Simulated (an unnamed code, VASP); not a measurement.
# Mg3Sb2: VASP beside the unnamed code

Aim: how closely do two programs agree when they are given the same cell, functional and k mesh? The cell comes out of the VASP series on this material, whose earlier steps may have relaxed, scaled or displaced it; both programs get it as it stands.

Calculated with the unnamed code; plane waves, with VASP 6.6.1 beside it; relaxation of cell and atoms at PBEsol and relaxation of cell and atoms at PBE.

## 1. The structure

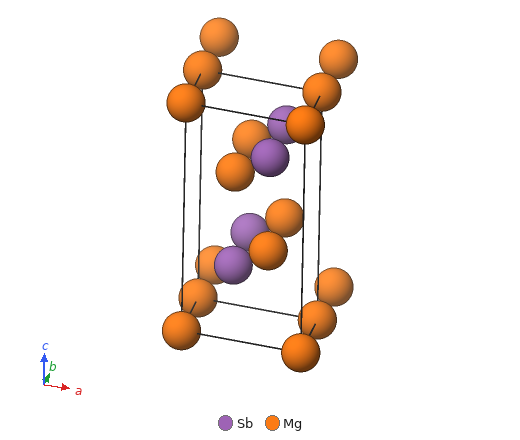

The cell as given, slightly off an axis (antimony purple, magnesium orange). 1×2×1 cells are drawn. Some periodic images of atoms are drawn too.

As a file:

```cif
data_structure
_symmetry_space_group_name_H-M 'P-3m1'
_symmetry_Int_Tables_number 164
_cell_length_a 4.5559
_cell_length_b 4.5559
_cell_length_c 7.1853
_cell_angle_alpha 90.000
_cell_angle_beta 90.000
_cell_angle_gamma 120.000
_cell_volume 129.16
loop_
_atom_site_label
_atom_site_type_symbol
_atom_site_symmetry_multiplicity
_atom_site_Wyckoff_symbol
_atom_site_fract_x
_atom_site_fract_y
_atom_site_fract_z
_atom_site_occupancy
Sb1 Sb 2 d 0.66667 0.33333 0.77620 1
Mg1 Mg 2 d 0.66667 0.33333 0.36746 1
Mg2 Mg 1 a 0.00000 0.00000 0.00000 1
```

## 2. The unnamed code: relaxation of cell and atoms, PBEsol

The unnamed code runs on its default PAW (the set named soft_2) files.

The relaxed volume is the usual yardstick between codes: its relative difference is about their pressure difference at one cell divided by the bulk modulus.

input.yaml

```yaml
crystal:
  lattice:
    - [4.5559074684, 0.0, 0.0]
    - [-2.2779537342, 3.9455316049, 0.0]
    - [0.0, 0.0, 7.1852572027]
  atoms:
    - { symbol: Sb, position: [0.6666666667, 0.3333333333, 0.776200862] }
    - { symbol: Sb, position: [0.3333333333, 0.6666666667, 0.223799138] }
    - { symbol: Mg, position: [0.6666666667, 0.3333333333, 0.3674576072] }
    - { symbol: Mg, position: [0.3333333333, 0.6666666667, 0.6325423928] }
    - { symbol: Mg, position: [0.0, 0.0, 0.0] }
hamiltonian:
  xc: pbesol
  pseudopotentials: { kind: paw }
kpoints:
  mp_grid: { grid: [8, 8, 4] }
scf:
  occupations: { method: methfessel_paxton, width: 0.15 }
relax:
  f_tol: 0.01
  max_steps: 60
  cell: { stress_tol: 0.05 }
output:
  forces: true
  stress: true
```

Started as:

```bash
dft run input.yaml --threads 4 --pin off --max-ram 9216MiB --backend cpu --events-out ev --progress --plain --runs-dir out
```

Numbers of over 12 decimals in the logs are rounded to 6 here.

What it wrote:

```text
Engine: dft, aarch64-unknown-linux-gnu
Pseudopotentials: kind: paw
Pseudopotential: Sb, paw, valence charge 15, recommended cutoff 420 eV (normal), Sb.paw
Pseudopotential: Mg, paw, valence charge 10, recommended cutoff 420 eV (normal), Mg.paw
Functional definition: PBEsol
  exchange = pbesol_x
  correlation = pbesol_c
Crystal: 5 atoms, lattice volume = 129.158 Å³
Basis set: ecut = 420 eV, 2539 PW (Γ), exchange–correlation on 64×64×100 points (8 copies of the dense FFT grid, shifted against one another)
Bands: 36, of which v1, the nominal top of the filled ones, is band 30 counted from 1 (29 counted from 0)
Symmetry: 12 space group operations
Space group: P-3m1 (ITA 164), of the structure as read, at distance tolerance 5.1e-5 Å
k-points: 35 of 256
Non-local potential: Sb, projectors of the file, l = 0: 2, l = 1: 2, l = 2: 2, l = 3: 2
Non-local potential: Mg, projectors of the file, l = 0: 3, l = 1: 2, l = 2: 1
PAW form: soft (Blöchl's): semilocal exchange-correlation on the pseudo side does not see the compensation charge
PAW frozen core: Sb, regenerated for the run's functional, and the local potential with it (the file was generated under x = pbe(κ = 0.804, μ = 0.219515), c = pbe(β = 0.066725))
PAW frozen core: Mg, regenerated for the run's functional, and the local potential with it (the file was generated under x = pbe(κ = 0.804, μ = 0.219515), c = pbe(β = 0.066725))
PAW one-centre angular grid: Sb, 590 points (default); XC on 64 Gauss nodes
PAW one-centre angular grid: Mg, 110 points (default); XC on 64 Gauss nodes
Initial density: superposition of atomic densities (neutral atoms: chi_scale 0, normalization atom), corrected by the library's trained network
Initial wavefunctions: pseudopotential atomic-orbital guess
Functional: x = pbesol(κ = 0.804, μ = 0.123457), c = pbesol(β = 0.046)
SCF iter   1: F=—  HF=-18554.238211 eV  |F-HF|=—  |Δ(HF+E_count)|=         —  Δρ=3.30e-3  dr2=1.36e-2  ethr=1.77e-3  ⟨swp⟩=7.9  Hψ=5747  notcnv=0
preconditioner: auto → Resta (q_TF=auto, 2.401 Å⁻¹)  ε∞=4.3  [insulator: Δε(μ)=0.218 eV  Ē_g=7.201 eV  σ=0.150 eV  W_gap=0.94  n_scr=34 (ndim 8)  ℏωp=13.1 eV  f_vac=0.024  D(μ)=0.17/eV (n_scr^D=0)  ε∞_Penn≈4.3]
SCF iter   2: F=—  HF=-18554.234457 eV  |F-HF|=—  |Δ(HF+E_count)|=   3.75e-3  S|Δr|=    0.00e0  Δρ=1.73e-3  dr2=4.75e-3  ethr=2.27e-5  ⟨swp⟩=2.3  Hψ=2270  notcnv=0
SCF iter   3: F=—  HF=-18554.233887 eV  |F-HF|=—  |Δ(HF+E_count)|=   5.70e-4  S|Δr|=    0.00e0  Δρ=3.52e-4  dr2=2.87e-4  ethr=7.92e-6  ⟨swp⟩=2.4  Hψ=1774  notcnv=0
SCF iter   4: F=—  HF=-18554.233914 eV  |F-HF|=—  |Δ(HF+E_count)|=   2.71e-5  S|Δr|=    0.00e0  Δρ=1.21e-4  dr2=4.04e-5  ethr=4.78e-7  ⟨swp⟩=2.8  Hψ=1820  notcnv=0
SCF iter   5: F=—  HF=-18554.233900 eV  |F-HF|=—  |Δ(HF+E_count)|=   1.40e-5  S|Δr|=    0.00e0  Δρ=4.11e-5  dr2=3.95e-6  ethr=6.74e-8  ⟨swp⟩=2.0  Hψ=1840  notcnv=0
SCF iter   6: F=—  HF=-18554.233901 eV  |F-HF|=—  |Δ(HF+E_count)|=   1.41e-6  S|Δr|=    0.00e0  Δρ=1.18e-5  dr2=2.59e-7  ethr=6.59e-9  ⟨swp⟩=2.0  Hψ=1839  notcnv=0
SCF iter   7: F=-18554.233902 eV  HF=-18554.233902 eV  |F-HF|=1.22e-9  |Δ(HF+E_count)|=   1.02e-7  S|Δr|=    0.00e0  Δρ=3.69e-6  dr2=2.69e-8  ethr=1.67e-10  ⟨swp⟩=5.0  Hψ=4292  notcnv=0
SCF 1 converged in 7 iterations: F = -18554.233902 eV  dr2 = 2.69e-8
  greatest PAW one-centre occupation: 1.000 electrons in one spin orbital (limit 2), on the Mg atom at site 3 (counted from 0), in its partial waves of l = 0
relax step   1: F+E_penalty+E_count = -18554.23390153 eV  Δ(F+E_penalty+E_count) = +0.000e0 eV  max|allowed force component| = 2.121e-2 eV/Å  Δτ_max = 0.0000 Å  P = -0.152 GPa  Ω = 129.158 Å³  (7 SCF iters, dr2 threshold 1.00e-7 eV, accepted)
[...]
relax step   2: F+E_penalty+E_count = -18554.23410952 eV  Δ(F+E_penalty+E_count) = -2.080e-4 eV  max|allowed force component| = 1.878e-2 eV/Å  Δτ_max = 0.0052 Å  P = +0.052 GPa  Ω = 128.682 Å³  energy of the carried Pulay correction = +4.801e-5 eV  (5 SCF iters, dr2 threshold 5.85e-8 eV, accepted)
[...]
relax step   3: F+E_penalty+E_count = -18554.23417297 eV  Δ(F+E_penalty+E_count) = -6.344e-5 eV  max|allowed force component| = 4.275e-4 eV/Å  Δτ_max = 0.0028 Å  P = +0.002 GPa  Ω = 128.774 Å³  energy of the carried Pulay correction = +3.875e-5 eV  (5 SCF iters, dr2 threshold 2.20e-8 eV, accepted)
[...]
relax step   4: F+E_penalty+E_count = -18554.23413411 eV  Δ(F+E_penalty+E_count) = +3.885e-5 eV  max|allowed force component| = 4.176e-4 eV/Å  Δτ_max = 0.0000 Å  P = +0.002 GPa  Ω = 128.774 Å³  stress off target by 8.51e-3 GPa  SCF on the basis re-selected at this cell (its energy is not comparable with the rows above)  (5 SCF iters)
basis re-selected at this cell: Δ(F+E_penalty+E_count) = +3.885e-5 eV, ΔP = +0.000 GPa vs the last step (what re-selecting the basis moved, of the pressure what is left beyond the Pulay correction that the steps carried, after the strain that the cell walked since its last selection, with what the two solves' SCF thresholds leave and, on support functions, any second-order correction that the steps lacked; it is no measure of the basis error at this ecutwfc). The dense FFT grid was sized anew with the basis: this SCF ran on 32×32×48 points, the steps before it on 32×32×50, so part of this shift can come from that change (see relax.cell in the input reference). [rest of the remark cut]
SCF converged after 5 iterations
Stability not checked: this state was not tested for a lower state beside it, because cold or Methfessel-Paxton smearing, or corrected tetrahedra, fill the levels in a way that the test cannot read (fill_not_monotonic; see scf.lower_state_search)
Free energy (F): -18554.234134 eV
Harris-Foulkes:  -18554.234134 eV  (|F-HF|=1.46e-11)
Internal energy: -18554.235198 eV  (E = F + TS)
E sigma→0 (E₀):  -18554.234400 eV
Entropy (-TS):   0.001063 eV (0.213 meV/atom)
Fermi energy:    7.605655 eV
Step filling:    the computed levels leave a gap of 0.2458 eV = 1.6 smearing widths at the electron count; against every level under it full and every level over it empty, smearing changes F+E_penalty+E_count by +0.613 meV and its σ→0 estimate by +0.347 meV
--- Per-component energies (eV) ---
  E_band       = -1418.009386
  E_kinetic    = 644.596912
  E_local      = -8259.242062  (includes V_loc(G=0)·N_el)
  E_nonlocal   = 1018.820240
  E_hartree    = 3279.820626
  E_xc         = -361.442120
  E_vxc        = -305.598904  (∫ρ·V_xc dr)
  E_paw        = -9846.990629  (= ΣΔE_a)
  E_vpaw       = -1076.226654  (= ΣTr[D̂ρ^β])
  E_aug_tail   = -0.000010  (compensation charges beyond the density's cutoff)
  E_ewald      = -5030.638457
  E_core_change = 0.840301  (= ΣΔE_core)
  E_smearing   = 0.001063  (= −TS)
  E_closure    = 0.000000  (closes the sum)
  Σ components = -18554.234134   (vs F -18554.234134, Δ=0.00e0)
--- Forces (eV/Å), atoms counted from 1 ---
  atom   1  Sb    -0.00000000     0.00000000    -0.00041757
  atom   2  Sb     0.00000000    -0.00000000     0.00041757
  atom   3  Mg     0.00000000    -0.00000000     0.00006245
  atom   4  Mg     0.00000000     0.00000000    -0.00006245
  atom   5  Mg     0.00000000    -0.00000000     0.00000000
  max |Σ_I F_I| component: 9.25e-18 eV/Å
--- Stress (GPa, compression-positive) ---
       -0.001401       0.000000       0.000000
        0.000000      -0.001401       0.000000
       -0.000000       0.000000       0.008508
  P = ⅓ Tr σ = 0.0019 GPa (0.019 kbar)
--- Relaxed structure (3 steps of the walk, 3 accepted, 1 SCFs on fresh bases) ---
  F+E_penalty+E_count = -18554.23413411 eV   max|allowed force component| = 4.176e-4 eV/Å   (the final SCF, on the basis selected at the relaxed cell)
  cell:  # Å, volume = 128.7736 Å³
    - [4.551544, 0, -1.1825092204220284e-18]
    - [-2.275772, 3.941753, 5.91254610211015e-19]
    - [-1.8649704701549024e-18, 0, 7.177591]
  atoms:
    - { symbol: Sb, position: [0.666667, 0.333333, 0.775872] }
    - { symbol: Sb, position: [0.333333, 0.666667, 0.224128] }
    - { symbol: Mg, position: [0.666667, 0.333333, 0.367342] }
    - { symbol: Mg, position: [0.333333, 0.666667, 0.632658] }
    - { symbol: Mg, position: [0, 0, 0] }
```

It took 7.8 s on 4 threads of Arm Neoverse V1, shared host; peak memory 0.47 GiB.

## 3. VASP: relaxation of cell and atoms, PBEsol

The same cell, functional, mesh and smearing now go to VASP, with its own data sets and cutoff.

Lines of VASP's logs that name or quote its potential files are left out.

INCAR

```
SYSTEM = Mg3Sb2
PREC = Accurate
ENCUT = 450
EDIFF = 1E-06
NELM = 100
ISMEAR = 1
SIGMA = 0.15
LREAL = .FALSE.
ALGO = Normal
GGA = PS
NBANDS = 14
LORBIT = 11
LWAVE = .FALSE.
LCHARG = .FALSE.
KPAR = 4
IBRION = 2
NSW = 50
ISIF = 3
EDIFFG = -0.004
```

POSCAR

```
Mg3Sb2
1.0
    4.5559074684      0.0000000000      0.0000000000
   -2.2779537342      3.9455316049      0.0000000000
    0.0000000000      0.0000000000      7.1852572027
Sb Mg
2 3
Direct
    0.6666666667      0.3333333333      0.7762008620
    0.3333333333      0.6666666667      0.2237991380
    0.6666666667      0.3333333333      0.3674576072
    0.3333333333      0.6666666667      0.6325423928
    0.0000000000      0.0000000000      0.0000000000
```

KPOINTS

```
Automatic mesh
0
Gamma
8 8 4
0 0 0
```

PAW data sets: Sb and Mg (PBE family, release 64).

Started as:

```bash
mpirun -np 4 vasp_std
```

What it wrote:

```text
[banner, memory and clock lines left out]
running    4 mpi-ranks, on    1 nodes
 distrk:  each k-point on    1 cores,    4 groups
 distr:  one band on    1 cores,    1 groups

 POSCAR found type information on POSCAR SbMg
 POSCAR found :  2 types and       5 ions
|                                                                             |
|               ----> ADVICE to this user running VASP <----                  |
|                                                                             |
|     You enforced a specific xc type in the INCAR file but a different       |
|     [... a line on the potential file left out ...]
|     I HOPE YOU KNOW WHAT YOU ARE DOING!                                     |
|                                                                             |

 LDA part: xc-table for (Slater+PW92), standard interpolation
 POSCAR, INCAR and KPOINTS ok, starting setup
 FFT: planning ... GRIDC
 FFT: planning ... GRID_SOFT
 FFT: planning ... GRID
 WAVECAR not read
 entering main loop
       N       E                     dE             d eps       ncg     rms          rms(c)
DAV:   1     0.414619424370E+02    0.41462E+02   -0.48374E+03   980   0.771E+02
DAV:   2    -0.132783505648E+02   -0.54740E+02   -0.49577E+02  1222   0.117E+02
DAV:   3    -0.167229168900E+02   -0.34446E+01   -0.33315E+01  1310   0.315E+01
DAV:   4    -0.167869602806E+02   -0.64043E-01   -0.63571E-01  1142   0.431E+00
DAV:   5    -0.167878580654E+02   -0.89778E-03   -0.89778E-03  1310   0.648E-01    0.429E+00
DAV:   6    -0.162790071468E+02    0.50885E+00   -0.58089E-01  1118   0.323E+00    0.258E+00
DAV:   7    -0.161634292751E+02    0.11558E+00   -0.39646E-01  1220   0.272E+00    0.102E+00
DAV:   8    -0.161596178970E+02    0.38114E-02   -0.19003E-02  1094   0.787E-01    0.526E-02
DAV:   9    -0.161595635657E+02    0.54331E-04   -0.56492E-04  1184   0.166E-01    0.467E-02
DAV:  10    -0.161595756275E+02   -0.12062E-04   -0.52077E-05  1228   0.444E-02    0.159E-02
DAV:  11    -0.161595811765E+02   -0.55490E-05   -0.10123E-05  1076   0.173E-02    0.423E-03
DAV:  12    -0.161595809667E+02    0.20981E-06   -0.23835E-06  1146   0.772E-03
   1 F= -.16159581E+02 E0= -.16159945E+02  d E =-.161596E+02
 curvature:   0.00 expect dE= 0.000E+00 dE for cont linesearch  0.000E+00
 trial: gam= 0.00000 g(F)=  0.621E-06 g(S)=  0.848E-05 ort = 0.000E+00 (trialstep = 0.100E+01)
 search vector abs. value=  0.910E-05
 reached required accuracy - stopping structural energy minimisation
```

From OUTCAR (step 3):

```text
ion  position               nearest neighbor table
   1  0.667  0.333  0.776-   4 2.83   4 2.83   4 2.83   3 2.94   5 3.08   5 3.08   5 3.08
   2  0.333  0.667  0.224-   3 2.83   3 2.83   3 2.83   4 2.94   5 3.08   5 3.08   5 3.08
   3  0.667  0.333  0.367-   2 2.83   2 2.83   2 2.83   1 2.94   4 3.25   4 3.25   4 3.25
   4  0.333  0.667  0.633-   1 2.83   1 2.83   1 2.83   2 2.94   3 3.25   3 3.25   3 3.25
   5  0.000  0.000  0.000-   1 3.08   2 3.08   2 3.08   1 3.08   1 3.08   2 3.08

  LATTYP: Found a hexagonal cell.
 ALAT       =     4.5559074684
 C/A-ratio  =     1.5771297491

 Subroutine GETGRP returns: Found 12 space group operations
 (whereof 12 operations were pure point group operations)

The static configuration has the point symmetry D_3d.

 Found     35 irreducible k-points:

   k-points           NKPTS =     35   k-points in BZ     NKDIM =     35   number of bands    NBANDS=     14

   dimension x,y,z NGX =    32 NGY =   32 NGZ =   50
   dimension x,y,z NGXF=    64 NGYF=   64 NGZF=  100

   ENCUT  =  450.0 eV  33.07 Ry    5.75 a.u.   7.88  7.88 12.43*2*pi/ulx,y,z

   NELECT =      16.0000    total number of electrons

 k-points in reciprocal lattice and weights: Automatic mesh
   0.00000000  0.00000000  0.00000000       0.004
   0.12500000  0.00000000  0.00000000       0.023
   0.25000000  0.00000000  0.00000000       0.023
   0.37500000  0.00000000  0.00000000       0.023
   0.50000000  0.00000000  0.00000000       0.012
   0.12500000  0.12500000  0.00000000       0.023
   0.25000000  0.12500000  0.00000000       0.047
   0.37500000  0.12500000  0.00000000       0.047
   0.25000000  0.25000000  0.00000000       0.023
[...]
0.25000000  0.25000000  0.50000000       0.023
   0.37500000  0.25000000  0.50000000       0.023

 average (electrostatic) potential at core
       1 -87.1533       2 -87.1533       3 -37.3009       4 -37.3009       5 -37.9483

 E-fermi :   4.6569

 k-point     1 :       0.0000    0.0000    0.0000
  band No.  band energies     occupation
    ...
      4       3.3742      2.00000
      5       3.3742      2.00000
      6       4.0976      2.00000
      7       4.0976      2.00000
      8       4.5376      1.97753
      9       5.6207     -0.00000
     10       5.6856     -0.00000
     11       7.5272     -0.00000
     12       7.5272     -0.00000
     13       8.3223      0.00000
    ...

 k-point     2 :       0.1250    0.0000    0.0000
  band No.  band energies     occupation
    ...
      4       2.4246      2.00000
      5       3.0747      2.00000
      6       3.2081      2.00000
      7       4.0975      2.00000
      8       4.3782      2.02461
      9       6.2772     -0.00000
     10       6.4609     -0.00000
     11       7.1564     -0.00000
     12       7.7578      0.00000
     13       8.0134      0.00000
    ...

 k-point     3 :       0.2500    0.0000    0.0000
  band No.  band energies     occupation
    ...
      4       1.0794      2.00000
      5       2.0024      2.00000
      6       2.6016      2.00000
      7       3.8137      2.00000
      8       3.9140      2.00000
      9       5.5840     -0.00000
     10       6.8031     -0.00000
     11       7.2221     -0.00000
     12       7.7128      0.00000
     13       8.3551      0.00000
    ...

  Total       -0.0185855     -0.0185855     -0.0137053      0.0000000      0.0000000      0.0000000
  in kB       -0.2305488     -0.2305488     -0.1700105      0.0000000      0.0000000      0.0000000
  external PRESSURE =      -0.2103694 kB  Pullay stress =       0.0000000 kB

  energy-cutoff  :      450.00
  volume of cell :      129.16
      direct lattice vectors                 reciprocal lattice vectors
     4.555907468  0.000000000  0.000000000     0.219495239  0.126725635  0.000000000
    -2.277953734  3.945531605  0.000000000     0.000000000  0.253451271  0.000000000
     0.000000000  0.000000000  7.185257203     0.000000000  0.000000000  0.139173863

 POSITION                                       TOTAL-FORCE (eV/Angst)
 -----------------------------------------------------------------------------------
      2.27795      1.31518      5.57720        -0.000000     -0.000000     -0.001291
     -0.00000      2.63035      1.60805         0.000000      0.000000      0.001291
      2.27795      1.31518      2.64028         0.000000     -0.000000      0.002183
     -0.00000      2.63035      4.54498         0.000000      0.000000     -0.002183
      0.00000      0.00000      0.00000        -0.000000      0.000000      0.000000
 -----------------------------------------------------------------------------------
    total drift:                                0.000000     -0.000000      0.000000

  FREE ENERGIE OF THE ION-ELECTRON SYSTEM (eV)
  ---------------------------------------------------
  free  energy   TOTEN  =       -16.1595809667 eV

  energy  without entropy=      -16.1606721623  energy(sigma->0) =      -16.15994470

 reached required accuracy - stopping structural energy minimisation

 total charge
# of ion       s       p       d       tot
------------------------------------------
    1        1.124   1.418   0.012   2.555
    2        1.124   1.418   0.012   2.555
    3        0.183   0.134   0.023   0.340
    4        0.183   0.134   0.023   0.340
    5        0.150   0.102   0.020   0.272
--------------------------------------------------
tot          2.765   3.207   0.091   6.063

[... 3 further parts left out ...]
```

## 4. Comparison

Known differences besides the PAW data sets themselves: both relaxations stop at a tolerance, which leaves soft axes loose, and VASP keeps its plane-wave basis; the data sets hold 60 valence electrons in the unnamed code (default PAW (the set named soft_2) files) and 16 in VASP; the cutoff is 420 eV in the unnamed code and 450 eV in VASP; the unnamed code makes its cores anew for this functional, VASP keeps those of its PBE data sets; VASP leaves aspherical gradient terms in its spheres out (LASPH is not set), the unnamed code keeps them; the unnamed code adds a Pulay correction to the stress that steers its cell, VASP none. Total energies have different zeros and are not compared.

The two programs side by side:

| quantity | unnamed code | VASP | difference |
| --- | --- | --- | --- |
| volume (Å³) | 128.77 | 129.16 | -0.30 % |
| edge a after relaxation, in the typed setting (Å) | 4.551 | 4.556 | -0.10 % |
| edge c after relaxation, in the typed setting (Å) | 7.178 | 7.185 | -0.11 % |

The walks stopped with 0.00 GPa left in the unnamed code and -0.02 GPa in VASP; each walk ends within a tolerance, so the volume difference is uncertain by about these residues over the bulk modulus, most in soft cells.

[end of part 1 of 2]

[Lines on the potential files, build, host, timing and source positions are cut from VASP's logs without a mark.]

[Logs are printed without paths, hosts, clocks, repeated set-up lines and the standing remarks that a program may print on its own settings, such as how far it seeks lower states.]

[Hosts, paths, dates, database ids (printed as entryN), source tags and the programs' standing remarks are cut or masked in the printed files.]
